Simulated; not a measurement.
## NbC (Niobocarbide, Fm-3m): zone-centre modes under pressure

Aim: how do the optical modes of NbC (Niobocarbide, Fm-3m) move with volume?

Program: an electronic-structure code. Level of theory: DFT LDA, scalar-relativistic, plane waves, PAW; PAW set soft_1. Results are calculated unless marked as measured.

### Step 1. Set-up

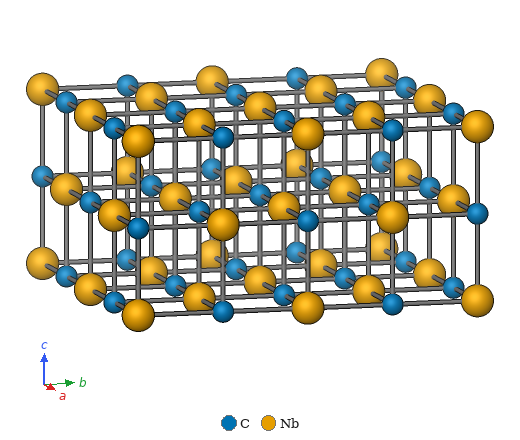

The starting structure, seen slightly off an axis (carbon blue, niobium orange). 2×2×1 cells are drawn. This picture shows the conventional cell, with its axes. Some periodic images of atoms are drawn too.

### Step 2. A rough relaxation first

The start is far from rest, so a relaxation with loose tolerances brings it close first.

The input, input.yaml:

```yaml
crystal:
  lattice:
    - [0.0, 2.23455, 2.23455]
    - [2.23455, 0.0, 2.23455]
    - [2.23455, 2.23455, 0.0]
  atoms:
    - { symbol: C, position: [0.5, 0.5, 0.5] }
    - { symbol: Nb, position: [0.0, 0.0, 0.0] }
kpoints:
  mp_grid: { grid: [8, 8, 8] }
hamiltonian:
  xc: lda
  pseudopotentials: { kind: paw, paw: { folder: soft_1 }, xc_functional: pbe }
scf:
  occupations: { method: gaussian, width: 0.1 }
output:
  forces: true
  stress: true
  eigenvalues: true
relax:
  adjacent_minimum: "off"
  f_tol: 0.05
  max_steps: 80
  cell: { stress_tol: 0.5 }
```

Launch:

```
dft run input.yaml --threads 4 --pin off --max-ram 10240MiB --backend cpu --events-out ev --progress --plain --runs-dir out
```

Numbers of over 12 decimals in the logs are rounded to 6 here.

The log of the run:

```text
The last accepted step is kept in <dir> (removed where the run ends without a failure and the disk answers)
Engine: dft, aarch64-unknown-linux-gnu
Pseudopotentials: kind: paw
Pseudopotential: C, paw, valence charge 4, recommended cutoff 420 eV (normal), soft_1/C.paw
Pseudopotential: Nb, paw, valence charge 13, recommended cutoff 420 eV (normal), soft_1/Nb.paw
Functional definition: SPW92
[...]
--- Relaxed structure (3 steps of the walk, 3 accepted, 1 SCFs on fresh bases) ---
  F+E_penalty+E_count = -4686.86165543 eV   max|allowed force component| = 1.617e-29 eV/Å   (the final SCF, on the basis selected at the relaxed cell)
  cell:  # Å, volume = 21.7095 Å³
    - [0, 2.214149, 2.214149]
    - [2.214149, 0, 2.214149]
    - [2.214149, 2.214149, 0.0]
  atoms:
    - { symbol: C, position: [0.500000, 0.500000, 0.500000] }
    - { symbol: Nb, position: [0, 0, 0] }
[key lines of the parts left out:]
SCF converged after 7 iterations
Free energy (F): -4686.861655 eV
Fermi energy:    19.254698 eV
P = ⅓ Tr σ = -0.2707 GPa (-2.707 kbar)
```

The job ended after 1.3 s (4 threads of Arm Neoverse V1, shared host; peak memory 0.28 GiB).

Relaxation path:

| step | energy less that of the first step (eV) | largest force component (eV/Å) | pressure (GPa) | volume (Å³) |
| --- | --- | --- | --- | --- |
| 1 | 0.0000 | 0.0000 | -8.89 | 22.32 |
| 2 | -0.0133 | 0.0000 | 5.28 | 21.37 |
| 3 | -0.0183 | 0.0000 | -0.23 | 21.71 |
| 4* | -0.0177 | 0.0000 | -0.27 | 21.71 |

Relaxation steps marked * repeat the geometry before them on a plane-wave basis chosen anew for their cell, so energy and pressure can jump there.

Forces are held to the 48 operations that the run works with; a distortion that breaks them can't arise in this run.

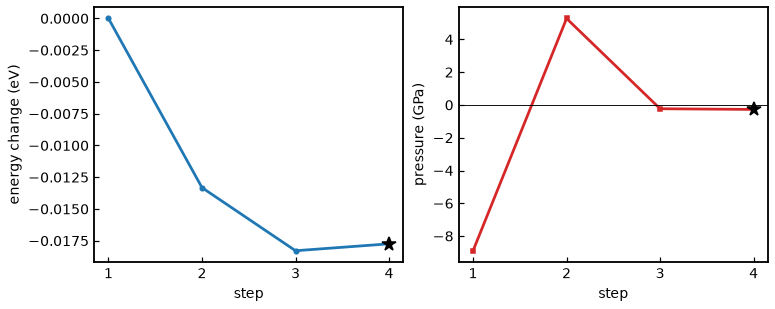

Energy and pressure along the relaxation. Stars mark steps on a basis chosen anew.

| conventional cell, symmetrised | before | after | change |
| --- | --- | --- | --- |
| a (Å) | 4.469 | 4.428 | -0.9 % |
| b (Å) | 4.469 | 4.428 | -0.9 % |
| c (Å) | 4.469 | 4.428 | -0.9 % |
| volume (Å³/atom) | 11.16 | 10.85 | -2.7 % |

Final coordinates:

```xyz
2
Lattice="0.0000 2.2141 2.2141 2.2141 0.0000 2.2141 2.2141 2.2141 0.0000" Properties=species:S:1:pos:R:3 pbc="T T T"
C     2.2141    2.2141    2.2141
Nb    0.0000    0.0000    0.0000
```

Numbers from this step:

* pressure: -0.2707 GPa
* volume per atom: 10.85 Å³
* gap on the k-mesh: 0 eV

In this step the volume went from 11.16 to 10.85 Å³/atom.

### Step 3. Bringing the structure to rest

Harmonic phonons are second derivatives at a point where the forces vanish, and they are wanted at zero stress, so atoms and cell are relaxed first.

input.yaml, the sections that differ from step 2:

```yaml
crystal:
  lattice:
    - [0.0, 2.2141489242, 2.2141489242]
    - [2.2141489242, 0.0, 2.2141489242]
    - [2.2141489242, 2.2141489242, 0.0]
  atoms:
    - { symbol: C, position: [0.5, 0.5, 0.5] }
    - { symbol: Nb, position: [0.0, 0.0, 0.0] }
kpoints:
  mp_grid: { grid: [16, 16, 16] }
relax:
  adjacent_minimum: "off"
  f_tol: 0.005
  max_steps: 80
  cell: { stress_tol: 0.05 }
# hamiltonian, scf, output: as in step 2
```

The log of the run:

```text
[...]
Crystal: 2 atoms, lattice volume = 21.710 Å³
Basis set: ecut = 420 eV, 411 PW (Γ)
Bands: 13, of which v1, the nominal top of the filled ones, is band 9 counted from 1 (8 counted from 0)
Symmetry: 48 space group operations
[...]
k-points: 145 of 4096
[...]
k-point 144: bands = [... 5 lower, 14.3861, 14.7012, 14.7012, 20.7188, 20.7188, 22.5283, 24.5471, 24.8879]
--- Relaxed structure (3 steps of the walk, 3 accepted, 1 SCFs on fresh bases) ---
[...]
cell:  # Å, volume = 21.6903 Å³
    - [0, 2.213495, 2.213495]
    - [2.213495, 0, 2.213495]
    - [2.213495, 2.213495, 0]
  atoms:
    - { symbol: C, position: [0.5, 0.5, 0.5] }
    - { symbol: Nb, position: [0, 0, 0] }
[key lines of the parts left out:]
SCF converged after 7 iterations
Free energy (F): -4686.868604 eV
Fermi energy:    19.111645 eV
P = ⅓ Tr σ = -0.0015 GPa (-0.015 kbar)
```

The job ended after 3.3 s (4 threads; peak memory 0.34 GiB; 12 s of CPU time).

Little changed from the start: no atom moved by 0.005 Å and no cell edge by 0.1 %.

Numbers from this step:

| Item | Value |
| --- | --- |
| pressure | -0.001528 GPa |

In this step the volume went from 10.85 to 10.85 Å³/atom.

### Step 4. Tight relaxation

Phonons need small forces and stress, so the relaxation is finished with tight tolerances on 16×16×16 k points.

input.yaml, the sections that differ from step 3:

```yaml
crystal:
  lattice:
    - [0.0, 2.2134951934, 2.2134951934]
    - [2.2134951934, 0.0, 2.2134951934]
    - [2.2134951934, 2.2134951934, 0.0]
  atoms:
    - { symbol: C, position: [0.5, 0.5, 0.5] }
    - { symbol: Nb, position: [0.0, 0.0, 0.0] }
scf:
  occupations: { method: methfessel_paxton, width: 0.2 }
relax:
  adjacent_minimum: "off"
  f_tol: 0.001
  max_steps: 60
  cell: { stress_tol: 0.01 }
# kpoints, hamiltonian, output: as in step 3
```

The log of the run:

```text
[...]
Crystal: 2 atoms, lattice volume = 21.690 Å³
Basis set: ecut = 420 eV, 411 PW (Γ)
Bands: 13, of which v1, the nominal top of the filled ones, is band 9 counted from 1 (8 counted from 0)
Symmetry: 48 space group operations
[...]
k-points: 145 of 4096
[...]
k-point 144: bands = [... 5 lower, 14.3873, 14.7025, 14.7025, 20.7203, 20.7203, 22.5300, 24.5490, 24.8900, ... 4 higher]
--- Relaxed structure (2 steps of the walk, 2 accepted, 1 SCFs on fresh bases) ---
[...]
cell:  # Å, volume = 21.6888 Å³
    - [0.0, 2.213445, 2.213445]
    - [2.213445, 0, 2.213445]
    - [2.213445, 2.213445, 0]
  atoms:
    - { symbol: C, position: [0.5, 0.5, 0.5] }
    - { symbol: Nb, position: [0, 0, 0] }
[key lines of the parts left out:]
SCF converged after 4 iterations
Free energy (F): -4686.866818 eV
Fermi energy:    19.119380 eV
P = ⅓ Tr σ = 0.0073 GPa (0.073 kbar)
```

Run time: 2.8 s. Hardware: 4 threads; peak memory 0.34 GiB.

Little changed from the start: no atom moved by 0.005 Å and no cell edge by 0.1 %.

This step gave:

| Item | Value |
| --- | --- |
| pressure | 0.007305 GPa |
| volume per atom | 10.84 Å³ |

The forces vanish by symmetry and the pressure is 0.007 GPa, within the tolerances set. The cell now holds 10.84 Å³/atom.

### Step 5. Zone-centre response at rest

Phonons follow from the second derivative of the energy, found here by linear response.

The modes at rest are the reference of the series.

input.yaml, the sections that differ from step 4:

```yaml
crystal:
  lattice:
    - [0.0, 2.2134451108, 2.2134451108]
    - [2.2134451108, 0.0, 2.2134451108]
    - [2.2134451108, 2.2134451108, 0.0]
  atoms:
    - { symbol: C, position: [0.5, 0.5, 0.5] }
    - { symbol: Nb, position: [0.0, 0.0, 0.0] }
output:
  eigenvalues: true
phonons:
  method: dfpt
# kpoints, hamiltonian, scf: as in step 4
# relax: removed
```

The log of the run:

```text
[...]
Crystal: 2 atoms, lattice volume = 21.689 Å³
Basis set: ecut = 420 eV, 411 PW (Γ), exchange–correlation on 48×48×48 points (8 copies of the dense FFT grid, shifted against one another)
Bands: 13, of which v1, the nominal top of the filled ones, is band 9 counted from 1 (8 counted from 0)
Symmetry: 48 space group operations
k-points: 349 of 4096 (irreducible under 8 space group operations, time reversal used)
[...]
SCF iter   1: F=—  HF=-4689.125387 eV  |F-HF|=—  |Δ(HF+E_count)|=         —  Δρ=1.68e-1  dr2=8.72e0  ethr=3.10e-3  ⟨swp⟩=5.0  Hψ=48773  notcnv=0  defer=4
[...]
SCF iter   9: F=-4686.866818 eV  HF=-4686.866818 eV  |F-HF|=2.73e-12  |Δ(HF+E_count)|=  3.64e-12  S|Δr|=    0.00e0  Δρ=1.32e-7  dr2=5.40e-12  ethr=1.00e-12  ⟨swp⟩=10.5  Hψ=29925  notcnv=0
SCF 1 converged in 9 iterations: F = -4686.866818 eV  dr2 = 5.40e-12
[...]
DFPT response loops at Γ: preconditioner auto → Kerker (q_TF=auto, 2.620 Å⁻¹) (partly filled bands, converged f_vac=0.000); β = 1.00, the filter's whole step (`scf.mixing.beta` (0.50) is not read by the response loops under this deck's `scf.mixing.preconditioner`; to damp them name `kerker` or `kerker_dos`, under which they read `scf.mixing.beta`, and type it under 1.00, their step now; both keys bind the ground state too); Broyden in place of MSR1
SCF converged after 9 iterations
[...]
Free energy (F): -4686.866818 eV
[...]
Internal energy: -4686.866613 eV  (E = F + TS)
E sigma→0 (E₀):  -4686.866767 eV
Entropy (-TS):   -0.000205 eV (-0.103 meV/atom)
Fermi energy:    19.119379 eV
Step filling:    the computed levels leave a gap of 0.0000 eV = 0.0 smearing widths at the electron count; against every level under it full and every level over it empty, smearing changes F+E_penalty+E_count by +0.083 meV and its σ→0 estimate by +0.134 meV
[...]
--- Band table (eV; the first three rows and the last of 349) ---
  k-point 0: bands = [... 5 lower, 17.7537, 17.7537, 17.7537, 18.9015, 18.9015, 18.9015, 19.5144, 19.5144, ... 4 higher]
  k-point 1: bands = [... 5 lower, 17.2885, 17.5909, 17.5909, 18.3031, 18.3031, 19.1765, 20.4791, 20.4791, ... 4 higher]
  k-point 2: bands = [... 5 lower, 16.3973, 16.7940, 16.7940, 18.3729, 18.3729, 19.5700, 21.8054, 21.8054, ... 4 higher]
  k-point 348: bands = [... 5 lower, 14.3873, 14.7025, 14.7025, 20.7203, 20.7203, 22.5300, 24.5490, 24.8900, ... 4 higher]
--- Phonons (Γ-DFPT): 2 representative perturbations + reference, on 349 of 4096 k-points (Σ response iterations 6) ---
  k mesh reduced under 8 symmetry operations, with k and −k counted as one. Each operation leaves every solved perturbation unchanged. A smaller set is not used because it would not reduce the number of displacements times k-points to solve
  ASR residual: 9.302e-5 → 0.000e0 eV/Å²; symmetrization residual: 1.277e-8 eV/Å²
  ASR residual per site (eV/Å²): 2.25e-5 9.30e-5
  Γ frequencies (cm⁻¹): 0.00 0.00 0.00 554.57 554.57 554.57
  non-analytic LO–TO correction: not included (Born effective charges unavailable; polar crystals: no LO–TO splitting at Γ)
```

The job ended after 8.7 s (4 threads; peak memory 0.57 GiB; 32 s of CPU time).

Reading the cycles: dr2 is the Hartree energy of the density residual (eV), the measure of convergence; HF is the Harris–Foulkes estimate of the energy, which meets the free energy F at convergence.

Numbers from this step:

* sum-rule residual before enforcement: 9.30e-5 eV/Å²
* point group: m-3m
* highest optical mode at the zone centre (no LO-TO term): 554.6 cm⁻¹
* lowest optical zone-centre mode: 554.6 cm⁻¹

Patterns of degenerate modes are one choice out of their space. The modes at Γ (shares of kinetic energy by element, %):

| mode | frequency (cm⁻¹) | symmetry | C % | Nb % |
| --- | --- | --- | --- | --- |
| 1 | 0.0 | acoustic | 11 | 89 |
| 2 | 0.0 | acoustic | 11 | 89 |
| 3 | 0.0 | acoustic | 11 | 89 |
| 4 | 554.6 | T1u | 89 | 11 |
| 5 | 554.6 | T1u | 89 | 11 |
| 6 | 554.6 | T1u | 89 | 11 |

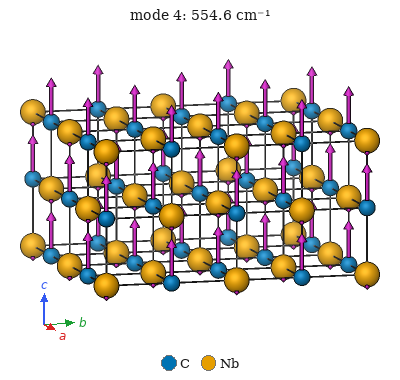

Displacement patterns of mode 4 at Γ; arrows are exaggerated. 2×2×1 conventional cells are drawn. Some periodic images of atoms are drawn too.

Before it was imposed, the acoustic sum rule was missed by 9.3e-5 eV/Å². Small misses are needed for a sound result but don't prove that mesh and cutoff are converged. The lowest optical mode is real, 555 cm⁻¹.

### Step 6. Ground state of a member: 1.06 times the volume at rest

The cell is set to 1.06 times the volume at rest; symmetry leaves nothing else free, so this is a single point.

input.yaml, the sections that differ from step 5:

```yaml
crystal:
  lattice:
    - [0.0, 2.2568570167, 2.2568570167]
    - [2.2568570167, 0.0, 2.2568570167]
    - [2.2568570167, 2.2568570167, 0.0]
  atoms:
    - { symbol: C, position: [0.5, 0.5, 0.5] }
    - { symbol: Nb, position: [0.0, 0.0, 0.0] }
output:
  forces: true
  stress: true
  eigenvalues: true
# kpoints, hamiltonian, scf: as in step 5
# phonons: removed
```

The log of the run:

```text
[...]
Crystal: 2 atoms, lattice volume = 22.990 Å³
Basis set: ecut = 420 eV, 459 PW (Γ)
Bands: 13, of which v1, the nominal top of the filled ones, is band 9 counted from 1 (8 counted from 0)
Symmetry: 48 space group operations
[...]
k-points: 145 of 4096
[...]
SCF iter   1: F=—  HF=-4689.025404 eV  |F-HF|=—  |Δ(HF+E_count)|=         —  Δρ=1.60e-1  dr2=8.81e0  ethr=3.10e-3  ⟨swp⟩=5.0  Hψ=9032  notcnv=0
[...]
SCF iter   7: F=-4686.793450 eV  HF=-4686.793450 eV  |F-HF|=3.55e-9  |Δ(HF+E_count)|=   2.54e-8  S|Δr|=    0.00e0  Δρ=6.66e-6  dr2=7.57e-9  ethr=5.88e-10  ⟨swp⟩=7.9  Hψ=11196  notcnv=0
SCF 1 converged in 7 iterations: F = -4686.793450 eV  dr2 = 7.57e-9
[...]
SCF converged after 7 iterations
[...]
Free energy (F): -4686.793450 eV
[...]
Internal energy: -4686.793260 eV  (E = F + TS)
E sigma→0 (E₀):  -4686.793403 eV
Entropy (-TS):   -0.000189 eV (-0.095 meV/atom)
Fermi energy:    17.898235 eV
[...]
--- Stress (GPa, compression-positive) ---
      -17.180066       0.000000       0.000000
       -0.000000     -17.180066      -0.000000
        0.000000       0.000000     -17.180066
  P = ⅓ Tr σ = -17.1801 GPa (-171.801 kbar)
--- Band table (eV; the first three rows and the last of 145) ---
  k-point 0: bands = [... 5 lower, 16.6331, 16.6331, 16.6331, 17.7281, 17.7281, 17.7281, 18.2419, 18.2419, ... 4 higher]
  k-point 1: bands = [... 5 lower, 16.1920, 16.4766, 16.4766, 17.1430, 17.1430, 17.9790, 19.1719, 19.1719, ... 4 higher]
  k-point 2: bands = [... 5 lower, 15.3349, 15.7192, 15.7192, 17.2068, 17.2068, 18.3373, 20.4192, 20.4192, ... 4 higher]
  k-point 144: bands = [... 5 lower, 13.4051, 13.6292, 13.6292, 19.3885, 19.3885, 20.9959, 22.8796, 23.0934, ... 4 higher]
```

Run time: 1.1 s. Hardware: 4 threads; peak memory 0.33 GiB; 3.8 s of CPU time.

This step gave:

```yaml
pressure: -17.18 GPa
volume_per_atom: 11.50 Å³
```

The forces vanish by symmetry, at a pressure of -17.18 GPa.

### Step 7. Modes of this member: 1.06 times the volume at rest

The zone-centre modes follow for 1.06 times the volume at rest.

Changes to input.yaml since step 6:

```diff
@@ -16,4 +16,4 @@
 output:
-  forces: true
-  stress: true
   eigenvalues: true
+phonons:
+  method: dfpt
```

The log of the run:

```text
[...]
Crystal: 2 atoms, lattice volume = 22.990 Å³
Basis set: ecut = 420 eV, 459 PW (Γ), exchange–correlation on 48×48×48 points (8 copies of the dense FFT grid, shifted against one another)
Bands: 13, of which v1, the nominal top of the filled ones, is band 9 counted from 1 (8 counted from 0)
Symmetry: 48 space group operations
k-points: 349 of 4096 (irreducible under 8 space group operations, time reversal used)
[...]
SCF iter   1: F=—  HF=-4689.025546 eV  |F-HF|=—  |Δ(HF+E_count)|=         —  Δρ=1.60e-1  dr2=8.80e0  ethr=3.10e-3  ⟨swp⟩=5.0  Hψ=48909  notcnv=0
[...]
SCF iter   9: F=-4686.793450 eV  HF=-4686.793450 eV  |F-HF|=0.00e0  |Δ(HF+E_count)|=  8.19e-12  S|Δr|=    0.00e0  Δρ=5.82e-8  dr2=3.75e-13  ethr=1.00e-12  ⟨swp⟩=10.5  Hψ=29557  notcnv=0
SCF 1 converged in 9 iterations: F = -4686.793450 eV  dr2 = 3.75e-13
[...]
SCF converged after 9 iterations
[...]
Free energy (F): -4686.793450 eV
[...]
Internal energy: -4686.793261 eV  (E = F + TS)
E sigma→0 (E₀):  -4686.793403 eV
Entropy (-TS):   -0.000189 eV (-0.095 meV/atom)
Fermi energy:    17.898265 eV
[...]
--- Band table (eV; the first three rows and the last of 349) ---
  k-point 0: bands = [... 5 lower, 16.6332, 16.6332, 16.6332, 17.7281, 17.7281, 17.7281, 18.2419, 18.2419, ... 4 higher]
  k-point 1: bands = [... 5 lower, 16.1921, 16.4766, 16.4766, 17.1431, 17.1431, 17.9790, 19.1719, 19.1719, ... 4 higher]
  k-point 2: bands = [... 5 lower, 15.3349, 15.7193, 15.7193, 17.2069, 17.2069, 18.3373, 20.4192, 20.4192, ... 4 higher]
  k-point 348: bands = [... 5 lower, 13.4051, 13.6292, 13.6292, 19.3886, 19.3886, 20.9960, 22.8797, 23.0934, ... 4 higher]
[...]
ASR residual: 4.088e-5 → 0.000e0 eV/Å²; symmetrization residual: 5.652e-7 eV/Å²
  ASR residual per site (eV/Å²): 1.81e-5 4.09e-5
  Γ frequencies (cm⁻¹): 0.00 0.00 0.00 491.92 491.92 491.92
[...]
```

It took 8.9 s on 4 threads; peak memory 0.59 GiB.

Numbers from this step:

```yaml
sum_rule_residual_before_enforcement: 4.09e-5 eV/Å²
highest_optical_mode_at_the_zone_centre_no_lo_to_term: 491.9 cm⁻¹
lowest_optical_zone_centre_mode: 491.9 cm⁻¹
```

Patterns of degenerate modes are one choice out of their space. The modes at Γ (shares of kinetic energy by element, %):

| mode | frequency (cm⁻¹) | symmetry | C % | Nb % |
| --- | --- | --- | --- | --- |
| 1 | 0.0 | acoustic | 11 | 89 |
| 2 | 0.0 | acoustic | 11 | 89 |
| 3 | 0.0 | acoustic | 11 | 89 |
| 4 | 491.9 | T1u | 89 | 11 |
| 5 | 491.9 | T1u | 89 | 11 |
| 6 | 491.9 | T1u | 89 | 11 |

The optical mode lies at 491.9 cm⁻¹.

For the highest optical mode at the zone centre (no LO-TO term), step 5 gave 555 cm⁻¹; this run, with volume ratio 1.06, gives 492 cm⁻¹ (-11 %).

[end of part 1 of 2]

[Logs are printed without paths, hosts, clocks, repeated set-up lines and the standing remarks that a program may print on its own settings, such as how far it seeks lower states.]

[Hosts, paths, dates, database ids (printed as entryN), source tags and the programs' standing remarks are cut or masked in the printed files.]
